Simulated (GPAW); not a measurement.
**Cost against accuracy in the optics of BN (Qingsongite)**

Aim: to see which settings the spectrum of BN (Qingsongite) depends on, and what each costs.

Program: GPAW 26.7.0. Level of theory: DFT, LDA, plane-wave PAW (GPAW data sets), scalar-relativistic, RPA, optical limit. Results are calculated unless marked as measured.

## Step 1: Set-up

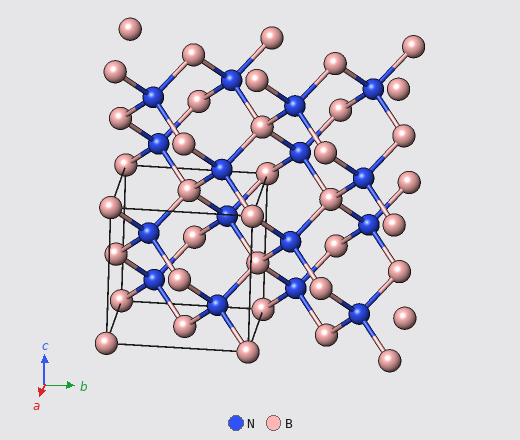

The cell as given, slightly off an axis (nitrogen blue, boron pink). 1×2×2 cells are drawn. This picture shows the conventional cell, with its axes. Bonds to atoms that aren't drawn are left out. Some periodic images of atoms are drawn too.

## Step 2: Ground state

The self-consistent density comes first; it also tells whether there is a gap, which decides the occupations and the need for a Drude term.

This step: DFT, LDA, plane-wave PAW (GPAW data sets), scalar-relativistic, ground state (GPAW 26.7.0).

gs.py

```python
from ase import Atoms
from ase.dft.bandgap import bandgap
from gpaw import GPAW, PW, FermiDirac

atoms = Atoms(['N', 'B'],
              cell=[[0.000000000000, 1.807500000000, 1.807500000000],
                    [1.807500000000, 0.000000000000, 1.807500000000],
                    [1.807500000000, 1.807500000000, 0.000000000000]],
              scaled_positions=[[0.750000000000, 0.750000000000, 0.750000000000],
                                [0.000000000000, 0.000000000000, 0.000000000000]],
              pbc=[True, True, True])
atoms.calc = GPAW(mode=PW(500), xc='LDA', kpts={'size': (11, 11, 11), 'gamma': True},
                  occupations=FermiDirac(0.05), maxiter=150, txt='gs.txt')
print('energy (eV)', atoms.get_potential_energy())
print('Fermi level (eV)', atoms.calc.get_fermi_level())
print('valence electrons', atoms.calc.get_number_of_electrons())
print('gap (eV)', bandgap(atoms.calc, output=None)[0])
print('direct gap (eV)', bandgap(atoms.calc, direct=True, output=None)[0])
atoms.calc.write('gs.gpw')
```

Run with:

```sh
OMP_NUM_THREADS=1 python gs.py
```

Numbers of over 12 decimals in the logs are rounded to 6 here.

The program printed:

```text
__  _  _
 | _ |_)|_||  |
 |__||  | ||/\| - 26.7.0

Versions:
  Python: 3.12.14
  ASE:    3.29.0
  Numpy:  2.5.5
  Scipy:  1.18.1
  Libxc:  7.0.0

Input parameters:
  mode=PW(ecut=500.0),
  kpts=MonkhorstPack(size=(11, 11, 11), gamma=True),
  maxiter=150,
  occupations=Occupations(name='fermi-dirac', width=0.05, fixmagmom=False),
  xc=XC(name='LDA')

Diagonalizing LCAO Hamiltonian
Converting LCAO to pw mode

[...]
|          6 |        18.544 |     0.000 |
|          7 |        20.192 |     0.000 |

Gap: 4.390 eV
Transition (v -> c):
  (s=0, k=0, n=3, [0.00, 0.00, 0.00]) -> (s=0, k=50, n=4, [0.45, 0.45, 0.00])
Direct/indirect transitions are different
Direct gap: 8.657 eV
Transition at: (s=0, k=0, n=3, [0.00, 0.00, 0.00])

--- standard output ---
energy (eV) -18.827654
Fermi level (eV) 12.082193
valence electrons 8.0
gap (eV) 4.389874
direct gap (eV) 8.656956
[key lines of the parts left out:]
Converged in 8 steps
Free energy:     -18.827654
dipole moment: (-3.785329, -3.785329, -3.785329)  # |e|*Ang
```

Wall time 3.6 s (1 thread of Intel Xeon 6975P-C (Granite Rapids), shared host); peak memory 0.12 GiB.

Numbers from this step:

```
energy                 : -18.83 eV
Fermi energy           : 12.08 eV
gap on the k-mesh      : 4.390 eV
direct gap on the mesh : 8.657 eV
electrons              : 8
```

There is a gap, 4.39 eV on this mesh (points off the mesh can give less), so no carriers' term is needed.

## Step 3: Bands for the response

The response needs many more empty bands than the density does.

This step: DFT, LDA, plane-wave PAW (GPAW data sets), scalar-relativistic, bands at fixed density (GPAW 26.7.0).

nscf.py

```python
from ase.dft.bandgap import bandgap
from gpaw import GPAW, FermiDirac

calc = GPAW('gs.gpw').fixed_density(kpts={'size': (24, 24, 24), 'gamma': True}, nbands=20, convergence={'bands': 14},
                                    occupations=FermiDirac(0.001), txt='nscf.txt')
print('gap (eV)', bandgap(calc, output=None)[0])
print('direct gap (eV)', bandgap(calc, direct=True, output=None)[0])
print('top band over the Fermi level (eV)', min(calc.get_eigenvalues(kpt=k)[13] for k in range(len(calc.get_ibz_k_points()))) - calc.get_fermi_level())
calc.write('full.gpw', mode='all')
```

Run with:

```sh
OMP_NUM_THREADS=1 python nscf.py
```

The program printed:

```text
Diagonalizing LCAO Hamiltonian
Converting LCAO to pw mode
convergence criteria:
- Maximum integral of absolute [eigenst]ate change: 4e-08 eV^2 / valence electron
maximum number of iterations: 150

SCF iterations
|iter     |      energy | eigst |  dens |
|iter:   1||             | +2.91 |       |
|iter:   2||             | +1.19 |       |
|iter:   3||             | -1.18 |       |
|iter:   4||             | -2.99 |       |
|iter:   5||             | -5.14 |       |
|iter:   6||             | -6.78 |       |
|iter:   7||             | -7.88c|       |
SCF steps: 7
  __  _  _
 | _ |_)|_||  |
 |__||  | ||/\| - 26.7.0

Versions:
  Python: 3.12.14
  ASE:    3.29.0
  Numpy:  2.5.5
  Scipy:  1.18.1
  Libxc:  7.0.0

Input parameters:
  mode=PW(ecut=500.0),
  convergence={'bands': 14},
  gpts=array([14, 14, 14]),
  kpts=MonkhorstPack(size=(24, 24, 24), gamma=True),
  maxiter=150,
  nbands=20,
  occupations=Occupations(name='fermi-dirac', width=0.001, fixmagmom=False),
  parallel={},
  xc=XC(name='LDA')

--- standard output ---
gap (eV) 4.285039
direct gap (eV) 8.656956
top band over the Fermi level (eV) 25.907561
```

Wall time 24 s (1 thread); peak memory 0.19 GiB.

Numbers from this step:

| Item | Value |
| --- | --- |
| gap on the k-mesh | 4.285 eV |

## Step 4: Dielectric function, RPA

Local fields let the induced charge screen the field inside the cell, which as a rule lowers ε, most along directions where the density is uneven.

This step: DFT, LDA, plane-wave PAW (GPAW data sets), scalar-relativistic, RPA, optical limit (GPAW 26.7.0).

df.py

```python
from gpaw.response.df import DielectricFunction

df = DielectricFunction('full.gpw', frequencies={'type': 'nonlinear', 'domega0': 0.03, 'omega2': 8},
                        ecut=50,
                        eta=0.15,
                        nbands=14,
                        txt='df.txt')
for direction in ['x']:
    df.get_dielectric_function(xc='RPA', direction=direction, filename=f'df_{direction}.csv')
```

Run with:

```sh
OMP_NUM_THREADS=1 python df.py
```

The program printed:

```text
Using integrator: PointIntegrator
NonLinearFrequencyDescriptor(from 0.000 to 64.819 eV, 497 points)
Nonperiodic BCs:  [False False False]
Using integrator: PointIntegrator
NonLinearFrequencyDescriptor(from 0.000 to 64.819 eV, 497 points)
Nonperiodic BCs:  [False False False]

Calculating chi0 body with:
    Ground state adapter containing:
    Number of spins: 1
    Number of kpoints: 13824
    Number of irreducible kpoints: 413
    Number of completely occupied states: 4
    Number of partially occupied states: 4

    Linear response parametrization:
    q_c: [0.0, 0.0, 0.0]
[...]
Calculating chi0 optical extensions with:
    Ground state adapter containing:
    Number of spins: 1
    Number of kpoints: 13824
    Number of irreducible kpoints: 413
    Number of completely occupied states: 4
    Number of partially occupied states: 4

    Linear response parametrization:
    Number of frequency points: 497
    Planewave cutoff: 50.0
    Number of bands: 14
    Number of planewaves: 15
    Broadening (eta): 0.15
Integrating chi0 head and wings.

Symmetries of q_c:
    Direct symmetries (Uq -> q): 24
    Indirect symmetries (TUq -> q): 24
In total 48 allowed symmetries.

413 groups of equivalent kpoints. 97.012442% reduction.

Integral kind: spectral function wings
```

Run time: 4.7 s. Hardware: 1 thread; peak memory 0.22 GiB.

This step gave:

```
electronic dielectric constant ε∞, mean over x, y and z (by symmetry where fewer were run) : 4.580
main peak of Im epsilon, first axis                                                        : 11.99 eV
```

Values under the direct gap are tails of Lorentzian lines. The Im ε, E ∥ x by photon energy; read off at these points:

| photon energy (eV) | Im ε, E ∥ x |
| --- | --- |
| 0.0 | 0 |
| 1.0 | 0.00707 |
| 2.0 | 0.0148 |
| 3.0 | 0.0241 |
| 4.0 | 0.0363 |
| 5.0 | 0.0539 |
| 6.0 | 0.0825 |
| 7.0 | 0.138 |
| 8.0 | 0.299 |
| 9.0 | 2.40 |
| 10.0 | 7.00 |
| 11.0 | 9.55 |
| 12.0 | 14.2 |
| 13.0 | 8.06 |
| 14.0 | 5.68 |
| 14.5 | 6.52 |
| 15.0 | 5.24 |
| 16.0 | 4.31 |
| 17.0 | 2.70 |
| 18.0 | 2.08 |
| 19.0 | 1.64 |

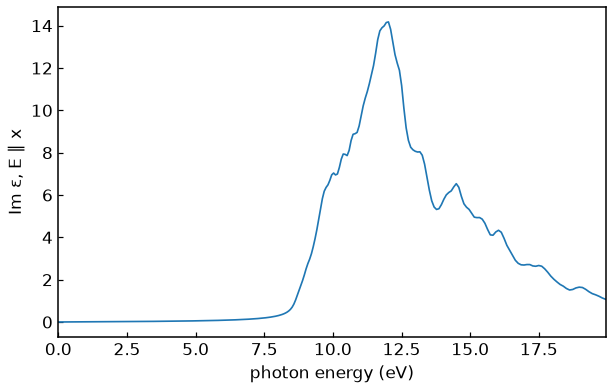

Im ε, E ∥ x against photon energy.

The Im ε, E ∥ x has its highest peak at 12.0 eV. 

## Step 5: Local-field cutoff, 20 eV

Local fields come from the short-wavelength part of the response; the cutoff sets how many plane waves describe it.

df.py, as its differences from that of step 4:

```diff
@@ -3,3 +3,3 @@
 df = DielectricFunction('full.gpw', frequencies={'type': 'nonlinear', 'domega0': 0.03, 'omega2': 8},
-                        ecut=50,
+                        ecut=20,
                         eta=0.15,
```

Run with:

```sh
OMP_NUM_THREADS=1 python df.py
```

The program printed:

```text
Using integrator: PointIntegrator
NonLinearFrequencyDescriptor(from 0.000 to 64.819 eV, 497 points)
Nonperiodic BCs:  [False False False]
Using integrator: PointIntegrator
NonLinearFrequencyDescriptor(from 0.000 to 64.819 eV, 497 points)
Nonperiodic BCs:  [False False False]

Calculating chi0 body with:
    Ground state adapter containing:
    Number of spins: 1
    Number of kpoints: 13824
    Number of irreducible kpoints: 413
    Number of completely occupied states: 4
    Number of partially occupied states: 4

    Linear response parametrization:
    q_c: [0.0, 0.0, 0.0]
[...]
Calculating chi0 optical extensions with:
    Ground state adapter containing:
    Number of spins: 1
    Number of kpoints: 13824
    Number of irreducible kpoints: 413
    Number of completely occupied states: 4
    Number of partially occupied states: 4

    Linear response parametrization:
    Number of frequency points: 497
    Planewave cutoff: 20.0
    Number of bands: 14
    Number of planewaves: 1
    Broadening (eta): 0.15
Integrating chi0 head and wings.

Symmetries of q_c:
    Direct symmetries (Uq -> q): 24
    Indirect symmetries (TUq -> q): 24
In total 48 allowed symmetries.

413 groups of equivalent kpoints. 97.012442% reduction.

Integral kind: spectral function wings
```

Run time: 5 s. Hardware: 1 thread; peak memory 0.21 GiB.

Read-outs, printed or worked out from the files:

- electronic dielectric constant ε∞, mean over x, y and z (by symmetry where fewer were run): 4.760
- main peak of Im epsilon, first axis: 11.95 eV

The local-field cutoff is low, so local fields may not be converged.

The Im ε has structure finer than the step of the table below, so its rows give means over 2 eV, whole bins alone (the curve runs from 0 to 19.9 eV). Peaks (eV: height): base run 12.0: 14.2; local-field cutoff, 20 eV 11.9: 15.4.

The runs together. Table of Im ε by photon energy; means over each step:

| photon energy (eV) | base run | local-field cutoff, 20 eV |
| --- | --- | --- |
| 2 | 0.0151 | 0.0162 |
| 4 | 0.0372 | 0.0401 |
| 6 | 0.0868 | 0.0943 |
| 8 | 0.573 | 0.643 |
| 10 | 6.47 | 7.17 |
| 12 | 11.6 | 12.5 |
| 14 | 6.27 | 6.47 |
| 16 | 3.99 | 3.86 |
| 18 | 2.12 | 2.03 |

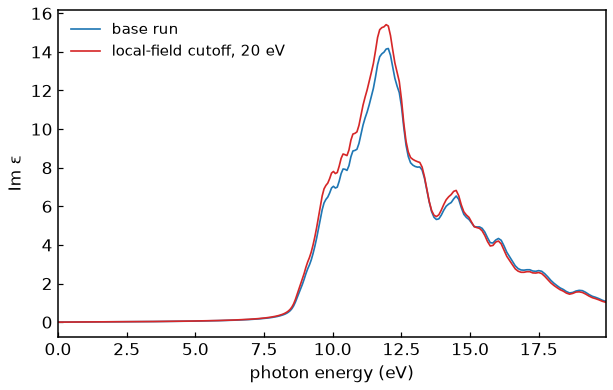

Im ε against photon energy.

ε∞ goes from 4.58 to 4.76 and the main peak stays at 12.0 eV, at about the same cost with the bands' step included (this step alone took 5 s, against 4.7 s).

## Step 6: Bootstrap kernel with scissors of 1.5 eV

The bootstrap kernel takes its long-range strength from the dielectric function itself, with no typed parameter.

This step: DFT, LDA, plane-wave PAW (GPAW data sets), scalar-relativistic, linear-response TDDFT with the bootstrap kernel, optical limit (GPAW 26.7.0).

df.py

```python
from gpaw.response.df import DielectricFunction

df = DielectricFunction('full.gpw', frequencies={'type': 'nonlinear', 'domega0': 0.03, 'omega2': 8},
                        ecut=50,
                        eta=0.15,
                        nbands=14,
                        eshift=1.5,
                        txt='df.txt')
for direction in ['x']:
    df.get_dielectric_function(xc='Bootstrap', direction=direction, filename=f'df_{direction}.csv')
```

Run with:

```sh
OMP_NUM_THREADS=1 python df.py
```

The program printed:

```text
Using integrator: PointIntegrator
NonLinearFrequencyDescriptor(from 0.000 to 64.819 eV, 497 points)
Nonperiodic BCs:  [False False False]
Using integrator: PointIntegrator
NonLinearFrequencyDescriptor(from 0.000 to 64.819 eV, 497 points)
Nonperiodic BCs:  [False False False]

Calculating chi0 body with:
    Ground state adapter containing:
    Number of spins: 1
    Number of kpoints: 13824
    Number of irreducible kpoints: 413
    Number of completely occupied states: 4
    Number of partially occupied states: 4

    Linear response parametrization:
    q_c: [0.0, 0.0, 0.0]
[...]
Calculating chi0 optical extensions with:
    Ground state adapter containing:
    Number of spins: 1
    Number of kpoints: 13824
    Number of irreducible kpoints: 413
    Number of completely occupied states: 4
    Number of partially occupied states: 4

    Linear response parametrization:
    Number of frequency points: 497
    Planewave cutoff: 50.0
    Number of bands: 14
    Number of planewaves: 15
    Broadening (eta): 0.15
Integrating chi0 head and wings.

Symmetries of q_c:
    Direct symmetries (Uq -> q): 24
    Indirect symmetries (TUq -> q): 24
In total 48 allowed symmetries.

413 groups of equivalent kpoints. 97.012442% reduction.

Integral kind: spectral function wings
```

The job ended after 5.8 s (1 thread; peak memory 0.22 GiB).

This step gave:

| Property | Result |
| --- | --- |
| electronic dielectric constant ε∞, mean over x, y and z (by symmetry where fewer were run) | 4.989 |
| main peak of Im epsilon, first axis | 11.03 eV |

The runs together. The Im ε by photon energy; read off at these points:

| photon energy (eV) | base run | bootstrap kernel with scissors of 1.5 eV |
| --- | --- | --- |
| 0.0 | 0 | 0 |
| 1.0 | 0.00707 | 0.00760 |
| 2.0 | 0.0148 | 0.0159 |
| 3.0 | 0.0241 | 0.0256 |
| 4.0 | 0.0363 | 0.0381 |
| 5.0 | 0.0539 | 0.0555 |
| 6.0 | 0.0825 | 0.0818 |
| 7.0 | 0.138 | 0.127 |
| 8.0 | 0.299 | 0.217 |
| 9.0 | 2.40 | 0.466 |
| 10.0 | 7.00 | 2.54 |
| 11.0 | 9.55 | 20.3 |
| 12.0 | 14.2 | 15.3 |
| 13.0 | 8.06 | 12.7 |
| 14.0 | 5.68 | 5.82 |
| 14.5 | 6.52 | 5.03 |
| 15.0 | 5.24 | 3.85 |
| 16.0 | 4.31 | 4.34 |
| 17.0 | 2.70 | 3.08 |
| 18.0 | 2.08 | 2.11 |
| 19.0 | 1.64 | 1.88 |

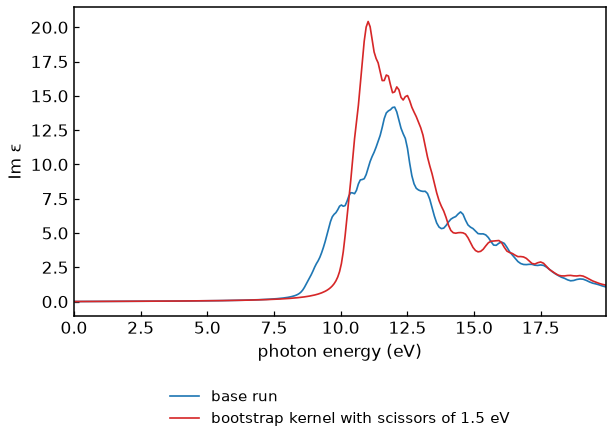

Im ε, plotted against photon energy.

ε∞ goes from 4.58 to 4.99 and the main peak, at 12.0 eV before, now lies at 11.0 eV, at about the same cost with the bands' step included (this step alone took 5.8 s, against 4.7 s). Kernel and scissors change together here, so their effects are mixed.

## Step 7: Long-range kernel, α = 0.5 with scissors of 0.5 eV

A model kernel that shifts strength to the edge, as excitons do.

This step: DFT, LDA, plane-wave PAW (GPAW data sets), scalar-relativistic, linear-response TDDFT with the long-range kernel, α = 0.5, optical limit (GPAW 26.7.0).

df.py

```python
from gpaw.response.df import DielectricFunction

df = DielectricFunction('full.gpw', frequencies={'type': 'nonlinear', 'domega0': 0.03, 'omega2': 8},
                        ecut=50,
                        eta=0.15,
                        nbands=14,
                        eshift=0.5,
                        txt='df.txt')
for direction in ['x']:
    df.get_dielectric_function(xc='LR0.5', direction=direction, filename=f'df_{direction}.csv')
```

Run with:

```sh
OMP_NUM_THREADS=1 python df.py
```

The program printed:

```text
Using integrator: PointIntegrator
NonLinearFrequencyDescriptor(from 0.000 to 64.819 eV, 497 points)
Nonperiodic BCs:  [False False False]
Using integrator: PointIntegrator
NonLinearFrequencyDescriptor(from 0.000 to 64.819 eV, 497 points)
Nonperiodic BCs:  [False False False]

Calculating chi0 body with:
    Ground state adapter containing:
    Number of spins: 1
    Number of kpoints: 13824
    Number of irreducible kpoints: 413
    Number of completely occupied states: 4
    Number of partially occupied states: 4

    Linear response parametrization:
    q_c: [0.0, 0.0, 0.0]
[...]
Calculating chi0 optical extensions with:
    Ground state adapter containing:
    Number of spins: 1
    Number of kpoints: 13824
    Number of irreducible kpoints: 413
    Number of completely occupied states: 4
    Number of partially occupied states: 4

    Linear response parametrization:
    Number of frequency points: 497
    Planewave cutoff: 50.0
    Number of bands: 14
    Number of planewaves: 15
    Broadening (eta): 0.15
Integrating chi0 head and wings.

Symmetries of q_c:
    Direct symmetries (Uq -> q): 24
    Indirect symmetries (TUq -> q): 24
In total 48 allowed symmetries.

413 groups of equivalent kpoints. 97.012442% reduction.

Integral kind: spectral function wings
```

Run time: 4.7 s. Hardware: 1 thread; peak memory 0.22 GiB.

Numbers from this step:

```
electronic dielectric constant ε∞, mean over x, y and z (by symmetry where fewer were run) : 5.002
main peak of Im epsilon, first axis                                                        : 11.60 eV
```

The runs together. Im ε against photon energy; read off at these points:

| photon energy (eV) | base run | long-range kernel, α = 0.5 with scissors of 0.5 eV |
| --- | --- | --- |
| 0.0 | 0 | 0 |
| 1.0 | 0.00707 | 0.00841 |
| 2.0 | 0.0148 | 0.0176 |
| 3.0 | 0.0241 | 0.0288 |
| 4.0 | 0.0363 | 0.0435 |
| 5.0 | 0.0539 | 0.0648 |
| 6.0 | 0.0825 | 0.0995 |
| 7.0 | 0.138 | 0.166 |
| 8.0 | 0.299 | 0.332 |
| 9.0 | 2.40 | 1.47 |
| 10.0 | 7.00 | 12.6 |
| 11.0 | 9.55 | 13.6 |
| 11.6 | 13.1 | 15.1 |
| 12.0 | 14.2 | 14.8 |
| 13.0 | 8.06 | 7.49 |
| 14.0 | 5.68 | 4.59 |
| 14.5 | 6.52 | 4.76 |
| 15.0 | 5.24 | 5.05 |
| 16.0 | 4.31 | 3.57 |
| 17.0 | 2.70 | 2.43 |
| 18.0 | 2.08 | 2.11 |
| 19.0 | 1.64 | 1.29 |

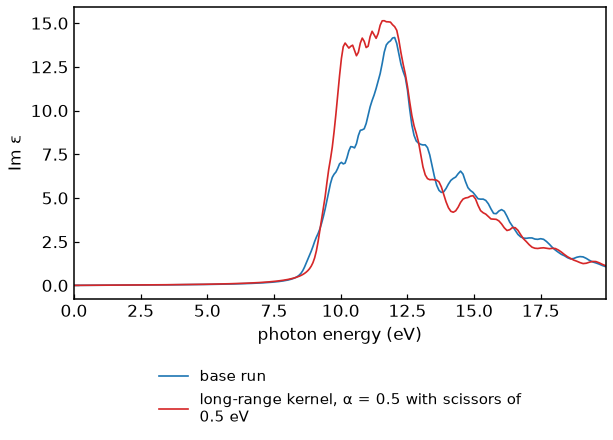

Im ε against photon energy.

ε∞ goes from 4.58 to 5.00 and the main peak goes from 12.0 to 11.6 eV, at about the same cost with the bands' step included (this step alone took 4.7 s, against 4.7 s). Kernel and scissors change together here, so their effects are mixed.

## Step 8: Coarser mesh, 16×16×16

The spectrum is a sum over the zone, so the mesh is the first thing to converge.

This step: DFT, LDA, plane-wave PAW (GPAW data sets), scalar-relativistic, bands at fixed density (GPAW 26.7.0).

nscf.py, as its differences from that of step 3:

```diff
@@ -3,3 +3,3 @@
 
-calc = GPAW('gs.gpw').fixed_density(kpts={'size': (24, 24, 24), 'gamma': True}, nbands=20, convergence={'bands': 14},
+calc = GPAW('gs.gpw').fixed_density(kpts={'size': (16, 16, 16), 'gamma': True}, nbands=20, convergence={'bands': 14},
                                     occupations=FermiDirac(0.001), txt='nscf.txt')
```

Run with:

```sh
OMP_NUM_THREADS=1 python nscf.py
```

The program printed:

```text
Diagonalizing LCAO Hamiltonian
Converting LCAO to pw mode
convergence criteria:
- Maximum integral of absolute [eigenst]ate change: 4e-08 eV^2 / valence electron
maximum number of iterations: 150

SCF iterations
|iter     |      energy | eigst |  dens |
|iter:   1||             | +2.91 |       |
|iter:   2||             | +1.18 |       |
|iter:   3||             | -1.20 |       |
|iter:   4||             | -2.97 |       |
|iter:   5||             | -5.10 |       |
|iter:   6||             | -6.72 |       |
|iter:   7||             | -7.94c|       |
SCF steps: 7
  __  _  _
 | _ |_)|_||  |
 |__||  | ||/\| - 26.7.0

Versions:
  Python: 3.12.14
  ASE:    3.29.0
  Numpy:  2.5.5
  Scipy:  1.18.1
  Libxc:  7.0.0

Input parameters:
  mode=PW(ecut=500.0),
  convergence={'bands': 14},
  gpts=array([14, 14, 14]),
  kpts=MonkhorstPack(size=(16, 16, 16), gamma=True),
  maxiter=150,
  nbands=20,
  occupations=Occupations(name='fermi-dirac', width=0.001, fixmagmom=False),
  parallel={},
  xc=XC(name='LDA')

--- standard output ---
gap (eV) 4.285039
direct gap (eV) 8.656956
top band over the Fermi level (eV) 25.907561
```

It took 10 s on 1 thread; peak memory 0.15 GiB.

Against step 3 (now k-mesh 16×16×16), the gap on the k-mesh stays at 4.29 eV.

(Continued in part 2 of 2.)

[Machine, clock and banner lines and Python warnings are left out of the logs.]

[Logs are printed without paths, hosts, clocks, repeated set-up lines and the standing remarks that a program may print on its own settings, such as how far it seeks lower states.]

[Hosts, paths, dates, database ids (printed as entryN), source tags and the programs' standing remarks are cut or masked in the printed files.]
